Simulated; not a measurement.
# HfNCl (layers cut from the bulk crystal): the G0W0 gap against the k mesh

Wanted: mesh convergence of the gap correction in HfNCl (layers cut from the bulk crystal).

Calculated with an electronic-structure code; G0W0 on PBE, plane waves, PAW; PAW set soft_1.

### Step 1. The starting structure

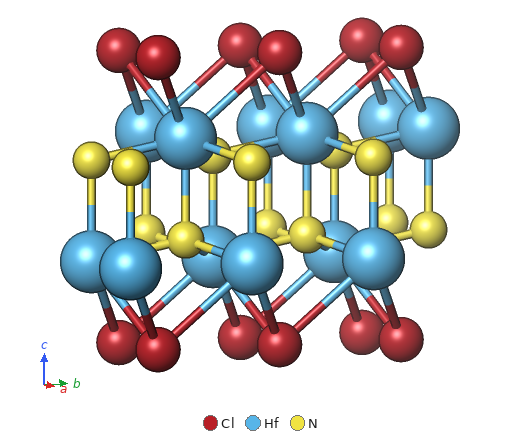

The starting structure, seen from the side, with the c axis up (chlorine red, hafnium blue, nitrogen yellow). 2×3×1 cells are drawn.

The cell holds 6 atoms: 2 Cl, 2 Hf and 2 N. Its edges and angles: a = 3.575 Å, b = 3.575 Å, c = 35.700 Å, α = 90.0°, β = 90.0°, γ = 120.0°. It derives from HfNCl. Vacuum lies along c.

The structure was relaxed with PBE-D3(BJ). The runs that relaxed it are not among those shown. Spin-orbit coupling is left out unless a step names it. The Coulomb interaction is cut off across the vacuum.

### Step 2. The 3×3×1 mesh

G0W0 replaces the xc potential by the self-energy, built once from these orbitals. Only a window of levels is corrected, while the sums run over the empty bands that the input names. This step takes PAW set soft_1 files.

input.yaml

```yaml
crystal:
  lattice:
    - [3.5745666342, 0.0, 0.0]
    - [-1.7872833171, 3.0956655128, 0.0]
    - [0.0, 0.0, 35.7]
  atoms:
    - { symbol: Cl, position: [0.6085988833, 0.3914011167, 0.4126051116] }
    - { symbol: Hf, position: [0.9419322167, 0.0580677833, 0.4633982481] }
    - { symbol: "N", position: [0.27526555, 0.72473445, 0.4759285467] }
    - { symbol: "N", position: [0.9419322167, 0.0580677833, 0.5240714533] }
    - { symbol: Hf, position: [0.27526555, 0.72473445, 0.5366017519] }
    - { symbol: Cl, position: [0.6085988833, 0.3914011167, 0.5873948884] }
  periodic: [true, true, false]
kpoints:
  mp_grid: { grid: [3, 3, 1] }
hamiltonian:
  xc: pbe
  pseudopotentials: { kind: paw, paw: { folder: soft_1 } }
scf:
  occupations: { method: fixed }
gw:
  n_empty_bands: 218
  ecut_chi: 39.0
  qp_bands: [v2, c2]
  qp_kpoints: band_edges
  screening: { model: contour_deformation }
```

Run with:

```sh
$ dft run input.yaml --threads 4 --pin off --max-ram 17510MiB --backend cpu --events-out ev --progress --plain --runs-dir out
```

Numbers of over 12 decimals in the logs are rounded to 6 here.

Log:

```text
Engine: dft, aarch64-unknown-linux-gnu
Pseudopotentials: kind: paw
Pseudopotential: Cl, paw, valence charge 7, recommended cutoff 420 eV (normal), soft_1/Cl.paw
Pseudopotential: Hf, paw, valence charge 26, recommended cutoff 420 eV (normal), soft_1/Hf.paw
Pseudopotential: N, paw, valence charge 5, recommended cutoff 420 eV (normal), soft_1/N.paw
Functional definition: PBE
  parameter kappa = 0.804
  parameter beta = 0.066725
  exchange = pbe_x(kappa = kappa, mu = beta*pi^2/3)
  correlation = pbe_c(beta = beta)
Crystal: 6 atoms, lattice volume = 395.044 Å³
Basis set: ecut = 420 eV, 7613 PW (Γ)
Bands: 46, of which v1, the nominal top of the filled ones, is band 38 counted from 1 (37 counted from 0)
Symmetry: 12 space group operations
Space group: P-3m1 (ITA 164), of the structure as read, at distance tolerance 7.3e-5 Å
k-points: 3 of 9
Non-local potential: Cl, projectors of the file, l = 0: 2, l = 1: 2, l = 2: 1
Non-local potential: Hf, projectors of the file, l = 0: 3, l = 1: 2, l = 2: 2, l = 3: 3
Non-local potential: N, projectors of the file, l = 0: 2, l = 1: 2, l = 2: 1
PAW form: soft (Blöchl's): semilocal exchange-correlation on the pseudo side does not see the compensation charge
PAW one-centre angular grid: Cl, 110 points (default); XC on 64 Gauss nodes
PAW one-centre angular grid: Hf, 590 points (default); XC on 64 Gauss nodes
PAW one-centre angular grid: N, 110 points (default); XC on 64 Gauss nodes
Initial density: superposition of atomic densities (neutral atoms: chi_scale 0, normalization atom)
Initial wavefunctions: pseudopotential atomic-orbital guess
Functional: x = pbe(κ = 0.804, μ = 0.219515), c = pbe(β = 0.066725)
SCF iter   1: F=—  HF=-34389.646875 eV  |F-HF|=—  |Δ(HF+E_count)|=         —  Δρ=7.14e-2  dr2=2.79e1  ethr=3.10e-3  ⟨swp⟩=6.7  Hψ=643  notcnv=0  defer=17
preconditioner: auto → Resta (q_TF=auto, 2.073 Å⁻¹)  ε∞=1.9  [insulator: Δε(μ)=2.886 eV  Ē_g=16.733 eV  n_scr=52 (ndim 8)  ℏωp=15.9 eV  f_vac=0.739  ε∞_Penn≈1.9  vacuum switching on, ρ_ref=2.0e-2 e/Å³]
SCF iter   2: F=—  HF=-34383.675021 eV  |F-HF|=—  |Δ(HF+E_count)|=    5.97e0  Δρ=4.19e-2  dr2=6.22e0  ethr=3.10e-3  ⟨swp⟩=4.7  Hψ=407  notcnv=0  defer=17
SCF iter   3: F=—  HF=-34382.381866 eV  |F-HF|=—  |Δ(HF+E_count)|=    1.29e0  Δρ=1.14e-2  dr2=3.91e-1  ethr=3.10e-3  ⟨swp⟩=4.0  Hψ=334  notcnv=0  defer=18
SCF iter   4: F=—  HF=-34382.358778 eV  |F-HF|=—  |Δ(HF+E_count)|=   2.31e-2  Δρ=3.54e-3  dr2=1.01e-1  ethr=5.14e-4  ⟨swp⟩=4.0  Hψ=305  notcnv=0  defer=18
SCF iter   5: F=—  HF=-34382.349361 eV  |F-HF|=—  |Δ(HF+E_count)|=   9.42e-3  Δρ=1.36e-3  dr2=9.10e-3  ethr=1.33e-4  ⟨swp⟩=4.0  Hψ=233  notcnv=0  defer=18
SCF iter   6: F=—  HF=-34382.346272 eV  |F-HF|=—  |Δ(HF+E_count)|=   3.09e-3  Δρ=5.39e-4  dr2=1.21e-3  ethr=1.20e-5  ⟨swp⟩=3.3  Hψ=292  notcnv=0  defer=18
SCF iter   7: F=—  HF=-34382.346487 eV  |F-HF|=—  |Δ(HF+E_count)|=   2.15e-4  Δρ=4.23e-4  dr2=1.03e-3  ethr=1.59e-6  ⟨swp⟩=3.3  Hψ=342  notcnv=0  defer=18
SCF iter   8: F=—  HF=-34382.346198 eV  |F-HF|=—  |Δ(HF+E_count)|=   2.89e-4  Δρ=1.65e-4  dr2=1.29e-4  ethr=1.36e-6  ⟨swp⟩=2.7  Hψ=170  notcnv=0  defer=18
SCF iter   9: F=—  HF=-34382.346186 eV  |F-HF|=—  |Δ(HF+E_count)|=   1.19e-5  Δρ=8.46e-5  dr2=2.68e-5  ethr=1.69e-7  ⟨swp⟩=3.0  Hψ=308  notcnv=0  defer=18
SCF iter  10: F=—  HF=-34382.346176 eV  |F-HF|=—  |Δ(HF+E_count)|=   1.05e-5  Δρ=3.13e-5  dr2=3.76e-6  ethr=3.53e-8  ⟨swp⟩=4.0  Hψ=325  notcnv=0  defer=17
SCF iter  11: F=—  HF=-34382.346174 eV  |F-HF|=—  |Δ(HF+E_count)|=   1.87e-6  Δρ=7.77e-6  dr2=1.91e-7  ethr=4.94e-9  ⟨swp⟩=3.3  Hψ=311  notcnv=0  defer=17
SCF iter  12: F=-34382.346174 eV  HF=-34382.346174 eV  |F-HF|=1.40e-9  |Δ(HF+E_count)|=   1.49e-7  Δρ=7.46e-7  dr2=1.68e-9  ethr=1.32e-10  ⟨swp⟩=21.7  Hψ=839  notcnv=0
SCF 1 converged in 12 iterations: F = -34382.346174 eV  dr2 = 1.68e-9
[...]
NSCF: frozen V_eff on 3 k-points
G₀W₀ screening: q 1/3
[... further progress lines ...]
NSCF: frozen V_eff on 1 k-points
SCF converged after 12 iterations
Free energy (F): -34382.346174 eV
Harris-Foulkes:  -34382.346174 eV  (|F-HF|=1.40e-9)
Internal energy: -34382.346174 eV  (E = F + TS)
E sigma→0 (E₀):  -34382.346174 eV
Fermi energy:    -6.705424 eV
--- Per-component energies (eV) ---
  E_band       = -1585.487443
  E_kinetic    = 1377.324169
  E_local      = -338379.771833  (includes V_loc(G=0)·N_el)
  E_nonlocal   = 255.980548
  E_hartree    = 168111.726700
  E_xc         = -867.746852
  E_vxc        = -894.507666  (∫ρ·V_xc dr)
  E_paw        = -16971.175091  (= ΣΔE_a)
  E_vpaw       = -167.977193  (= ΣTr[D̂ρ^β])
  E_aug_tail   = 0.002031  (compensation charges beyond the density's cutoff)
  E_ewald      = 152091.314154
  E_smearing   = -0.000000  (= −TS)
  E_closure    = -0.000000  (closes the sum)
  Σ components = -34382.346174   (vs F -34382.346174, Δ=0.00e0)
--- Band table (eV) ---
  k-point 0: bands = [... 34 lower, -7.9823, -7.9354, -7.9354, -6.7054, -3.1865, -3.1865, -2.7062, -2.0732, ... 4 higher]
  k-point 1: bands = [... 34 lower, -8.6275, -8.1757, -7.8170, -7.2104, -2.6737, -2.6437, -2.0791, -1.4879, ... 4 higher]
  k-point 2: bands = [... 34 lower, -8.8893, -7.9893, -7.9893, -6.8738, -4.3246, -3.1308, -1.3689, -1.3689, ... 4 higher]
  ° read free of the cell's end (the report's vacuum.weakly_bound_levels)
--- G₀W₀: contour deformation, 6 samples at zero and on the imaginary axis and 1 off it, 9 q-points, 218 empty bands' worth ---
  eigenvalues of the whole cell's RPA ε∞ on this k-mesh (on a slab, of 1 + 4πα/V) = 1.1928, 2.1790, 2.1790; static W/v taken at q = 0 is 0.574009
  gw.qp_kpoints: band_edges: 3 of 3 stored k-points solved, in 1 pass; an edge of the gap read off the rows below is read off those points alone
    ik  band        ε_KS         Σx   Σc(E_QP)       V_xc       Z   E_QP_lin       E_QP  E_QP is
     0    37     -7.9354   -21.8291     3.3110   -17.7776  0.7783    -8.6849    -8.6759  root
     0    38     -6.7054   -20.9111     2.9509   -17.9019  0.7820    -6.7638    -6.7638  root
     0    39     -3.1865   -10.9511    -4.3383   -16.6011  0.8008    -1.8479    -1.8748  root
     0    40     -3.1865   -10.9511    -4.3383   -16.6011  0.8008    -1.8479    -1.8748  root
     1    37     -7.8170   -21.9282     3.3514   -18.3492  0.7738    -8.0454    -8.0446  root
     1    38     -7.2104   -21.3712     3.1577   -18.0502  0.7777    -7.3740    -7.3736  root
     1    39     -2.6737   -11.2011    -3.8974   -16.4144  0.7984    -1.3314    -1.3578  root
     1    40     -2.6437   -11.8473    -4.2566   -17.4549  0.7953    -1.2613    -1.2928  root
     2    37     -7.9893   -21.5832     3.4222   -17.9083  0.7697    -8.2429    -8.2419  root
     2    38     -6.8738   -22.3594     3.3794   -18.9526  0.7787    -6.9013    -6.9013  root
     2    39     -4.3246   -11.6509    -3.4247   -16.2623  0.8062    -3.1203    -3.1379  root
     2    40     -3.1308   -11.0351    -4.1265   -16.4005  0.8005    -1.8667    -1.8920  root
```

It took 13 s on 4 threads of Arm Neoverse V2, shared host; peak memory 1.2 GiB.

The column dr2 measures how far the density is from self-consistency, as an energy; F and HF (Harris–Foulkes) agree once it is small.

This step gave:

| Quantity | Value |
| --- | --- |
| bands summed | 256 |
| plane waves in the screening matrix | 211 |
| q-points in the mesh | 9 |
| G0W0 gap on the mesh | 3.626 eV |
| k of the valence top | 0, 0, 0 |
| k of the conduction bottom | 0.3333, 0.3333, 0 |
| starting gap on the mesh | 2.381 eV |
| Z at the valence top | 0.7820 |
| Z at the conduction bottom | 0.8062 |
| least direct G0W0 gap on the computed points | 3.763 eV |

The gap on the mesh goes from 2.38 eV to 3.63 eV, a correction of +1.25 eV. Between the two edge states, bare exchange in place of the xc potential would open the gap by 7.62 eV, and correlation takes back 6.38 eV.

### Step 3. The 6×6×1 mesh

A second mesh at equal bands and cutoff isolates the sampling error.

input.yaml: that of step 2 with these lines changed.

```diff
@@ -14,3 +14,3 @@
 kpoints:
-  mp_grid: { grid: [3, 3, 1] }
+  mp_grid: { grid: [6, 6, 1] }
 hamiltonian:
```

Log:

```text
[...]
Crystal: 6 atoms, lattice volume = 395.044 Å³
Basis set: ecut = 420 eV, 7613 PW (Γ)
Bands: 46, of which v1, the nominal top of the filled ones, is band 38 counted from 1 (37 counted from 0)
[... 1 set-up line as in the run before ...]
[...]
k-points: 7 of 36
[...]
SCF iter   1: F=—  HF=-34389.671018 eV  |F-HF|=—  |Δ(HF+E_count)|=         —  Δρ=7.15e-2  dr2=2.80e1  ethr=3.10e-3  ⟨swp⟩=6.7  Hψ=1547  notcnv=0  defer=41
[...]
SCF iter  10: F=-34382.333239 eV  HF=-34382.333239 eV  |F-HF|=3.43e-8  |Δ(HF+E_count)|=   2.71e-7  Δρ=4.96e-6  dr2=6.43e-8  ethr=1.32e-10  ⟨swp⟩=21.3  Hψ=2469  notcnv=0
SCF 1 converged in 10 iterations: F = -34382.333239 eV  dr2 = 6.43e-8
[...]
NSCF: frozen V_eff on 7 k-points
G₀W₀ screening: q 1/7
[... further progress lines ...]
SCF converged after 10 iterations
Free energy (F): -34382.333239 eV
[...]
Internal energy: -34382.333239 eV  (E = F + TS)
[...]
0    37     -7.9463   -21.7507     3.2126   -17.7788  0.7823    -8.7145    -8.7057  root
     0    38     -6.7067   -20.9111     2.8542   -17.9002  0.7845    -6.8637    -6.8634  root
     0    39     -3.1974   -11.0325    -4.2333   -16.6016  0.8033    -1.8352    -1.8617  root
     0    40     -3.1974   -11.0325    -4.2333   -16.6016  0.8033    -1.8352    -1.8617  root
     1    37     -7.9855   -21.6161     3.2088   -17.7479  0.7802    -8.6515    -8.6449  root
     1    38     -6.8453   -21.1941     2.9138   -18.0697  0.7831    -7.0564    -7.0558  root
     1    39     -3.0338   -11.0316    -3.9518   -16.2943  0.8049    -1.6985    -1.7230  root
     1    40     -3.0185   -11.4412    -4.1696   -16.9657  0.8014    -1.6358    -1.6637  root
[...]
6    37     -7.9924   -21.6172     3.3893   -17.9082  0.7703    -8.3138    -8.3122  root
     6    38     -6.8753   -22.3422     3.3239   -18.9496  0.7808    -6.9441    -6.9440  root
     6    39     -4.3360   -11.7482    -3.2941   -16.2631  0.8100    -3.0984    -3.1152  root
     6    40     -3.1445   -11.1111    -4.0117   -16.3974  0.8048    -1.8462    -1.8698  root
[key lines of the parts left out:]
Fermi energy:    -6.706743 eV
```

It took 62 s on 4 threads; peak memory 1.7 GiB.

This step gave:

* bands summed: 256
* plane waves in the screening matrix: 211
* q-points in the mesh: 36
* G0W0 gap on the mesh: 3.748 eV
* k of the valence top: 0, 0, 0
* k of the conduction bottom: 0.3333, 0.3333, 0
* starting gap on the mesh: 2.371 eV
* Z at the valence top: 0.7845
* Z at the conduction bottom: 0.8100
* least direct G0W0 gap on the computed points: 3.829 eV

Against the run with 3×3×1 mesh, 218 empty bands, screening to 39 eV, PAW set soft_1 files, the gap moves by +0.12 eV.

### Step 4. The 9×9×1 mesh

input.yaml: that of step 3 with these lines changed.

```diff
@@ -14,3 +14,3 @@
 kpoints:
-  mp_grid: { grid: [6, 6, 1] }
+  mp_grid: { grid: [9, 9, 1] }
 hamiltonian:
```

Log:

```text
[...]
Crystal: 6 atoms, lattice volume = 395.044 Å³
Basis set: ecut = 420 eV, 7613 PW (Γ)
Bands: 46, of which v1, the nominal top of the filled ones, is band 38 counted from 1 (37 counted from 0)
[... 1 set-up line as in the run before ...]
[...]
k-points: 12 of 81
[...]
1    40     -3.1069   -11.0620    -4.0571   -16.4425  0.8042    -1.7582    -1.7836  root
[...]
11    37     -7.9921   -21.6207     3.3870   -17.9082  0.7701    -8.3193    -8.3176  root
    11    38     -6.8749   -22.3389     3.3182   -18.9495  0.7809    -6.9462    -6.9461  root
    11    39     -4.3357   -11.7557    -3.2810   -16.2631  0.8103    -3.0923    -3.1093  root
    11    40     -3.1442   -11.1180    -3.9995   -16.3975  0.8051    -1.8403    -1.8643  root
[key lines of the parts left out:]
SCF converged after 10 iterations
Free energy (F): -34382.333368 eV
Fermi energy:    -6.706451 eV
```

It took 4.5 min on 4 threads; peak memory 1.7 GiB.

This step gave:

| Item | Value |
| --- | --- |
| bands summed | 256 |
| plane waves in the screening matrix | 211 |
| G0W0 gap on the mesh | 3.761 eV |
| k of the valence top | 0, 0, 0 |
| k of the conduction bottom | 0.3333, 0.3333, 0 |
| starting gap on the mesh | 2.371 eV |
| least direct G0W0 gap on the computed points | 3.837 eV |

Against the run with 6×6×1 mesh, 218 empty bands, screening to 39 eV, PAW set soft_1 files, the gap moves by +0.013 eV.

### Step 5. The meshes together

Times are wall times on 4 threads of Arm Neoverse V2, shared host, good to a factor of about two.

```
 mesh  points  irreducible  start (eV)  G0W0 (eV)  shift (eV)  mean of 1 + 4πα/V (set by the cell height)     time
3×3×1       9            3       2.381      3.626      +1.245                                        1.85     13 s
6×6×1      36            7       2.371      3.748      +1.377                                        1.85     62 s
9×9×1      81           12       2.371      3.761      +1.390                                        1.85  4.5 min
```

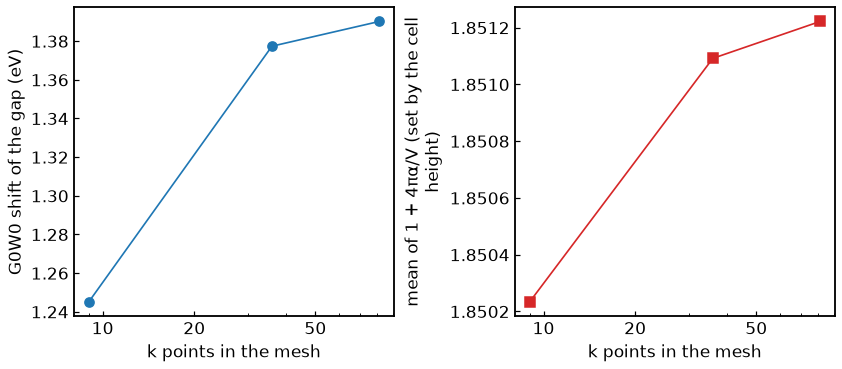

Shift and screening against the mesh.

### Step 6. What came out

```json
{
 "3×3×1": "3.626 eV (shift +1.245)",
 "6×6×1": "3.748 eV (shift +1.377)",
 "9×9×1": "3.761 eV (shift +1.390)",
 "settings": "PBE start, 218 empty bands, 39 eV"
}
```

**Reading.** The shift is +1.25 eV on 3×3×1 and +1.39 eV on 9×9×1; the last step moves it by +0.013 eV. The mean of 1 + 4πα/V (set by the cell height) ranges from 1.85 to 1.85 and ends at 1.85. From 9 to 81 points the time grows 21-fold. Bands and cutoff are modest here, so the values stand off the basis limit. Mesh or cutoff lie under what a gap needs, so these runs test behaviour and cost; their gaps are not to be quoted. The mesh in the plane is coarse for a sheet; gap and any exciton binding can still move on denser ones. The many-body steps are scalar-relativistic: spin-orbit coupling is not in them.

[Paths, hosts, dates, memory and timing lines, banners, echoed tables and standing remarks are left out of the program output.]

[Logs are printed without paths, hosts, clocks, repeated set-up lines and the standing remarks that a program may print on its own settings, such as how far it seeks lower states.]

[Runs of the session that timed out or met a known fault of the program may be left out.]

[Cells called generated may have been cut or substituted from an entry of the Crystallography Open Database or the Materials Project.]

[Hosts, paths, dates, database ids (printed as entryN), source tags and the programs' standing remarks are cut or masked in the printed files.]
